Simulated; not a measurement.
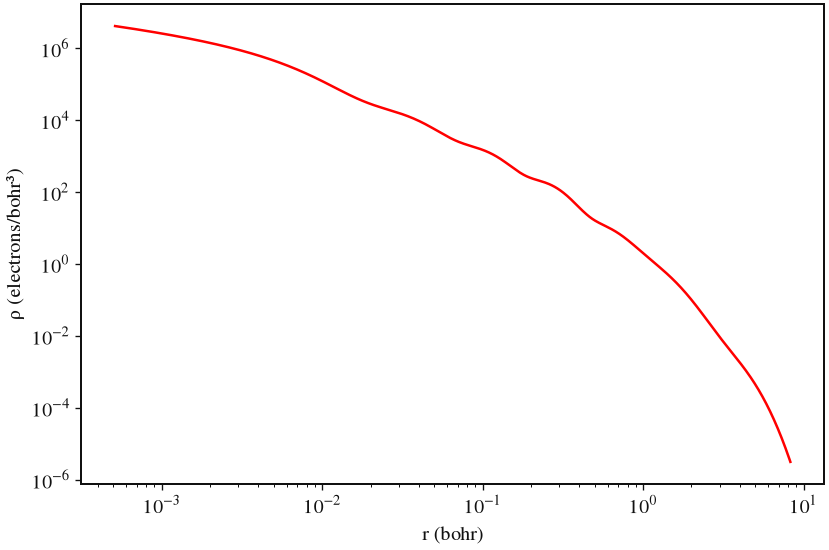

The californium ion Cf⁺ in the configuration [Rn] 5f10 7s1 (5f5/2: 6, 5f7/2: 4). Computed with the in-house radial solver: Dirac Kohn-Sham, LDA (Slater exchange, Perdew-Wang correlation), spin-unpolarised, spherical densities, finite nucleus.

The plot shows the electron density ρ(r) on a logarithmic scale.

Question: What does the plot show?

Answer: The density falls from 4.2×10⁶ electrons/bohr³ at the inner end (r = 0.00051 bohr) to 0.001 at r = 4.42 bohr, a common measure of the size of an atom or ion. The highest occupied orbital, 7s (⟨r⟩ = 3.55 bohr, −9.64 eV), is also the most diffuse and sets the fall-off far out: over the last part drawn ln ρ falls by 1.6 per bohr, against 2√(−2ε) = 1.7 for the pure exponential. The steps in the slope mark the shells; the radial density has its minima at 0.017, 0.067 and 0.19 bohr.

The run behind this took 0.23 s (wall time) on one thread (processor not recorded).
